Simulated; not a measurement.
# Phonon dispersion of K

K in the cubic space group Pm3̄m, with a = 4.229 Å. Frequencies computed with PBEsol from force constants that density-functional perturbation theory gave on 4 × 4 × 4 wavevectors (a plane-wave cutoff of 420 eV and 12 × 12 × 12 k-points), at the computed lattice constants.

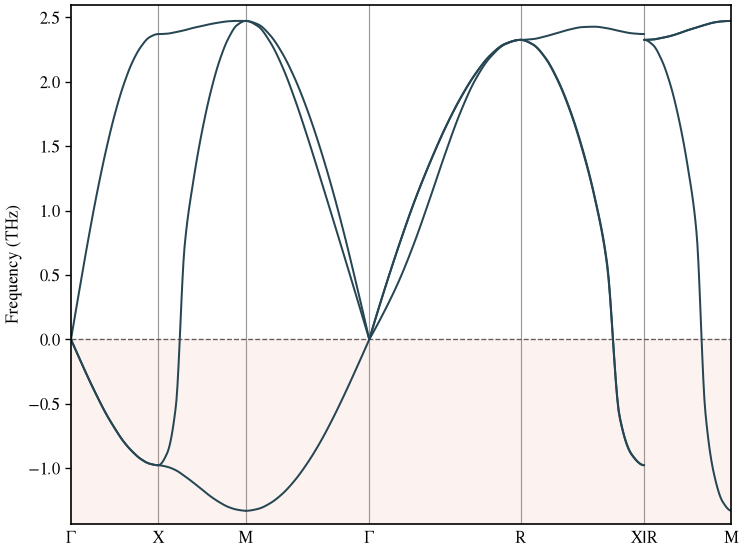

What lies below zero in the plot are imaginary frequencies. Two branches dip below zero; the softest mode has 1.33i THz, at M. A static lattice of this kind isn't a minimum of the energy with PBEsol: displacing the atoms along the softest mode lowers it. Interpolated over the whole Brillouin zone, roughly 23 % of the modes are imaginary. Vibrations at finite temperature, which this calculation leaves out, can still hold such a structure together.

K normally takes another structure (Im3̄m).

The underlying crystal structure is not the ambient form of K, or its cell was measured under non-ambient conditions.

Cost of the run (DFPT phonons, PBEsol, K, 1 atom, k-mesh 12×12×12, cutoff 420 eV, q-mesh 4×4×4): 83 s of wall time on 4 threads of Arm Neoverse V2, shared host.
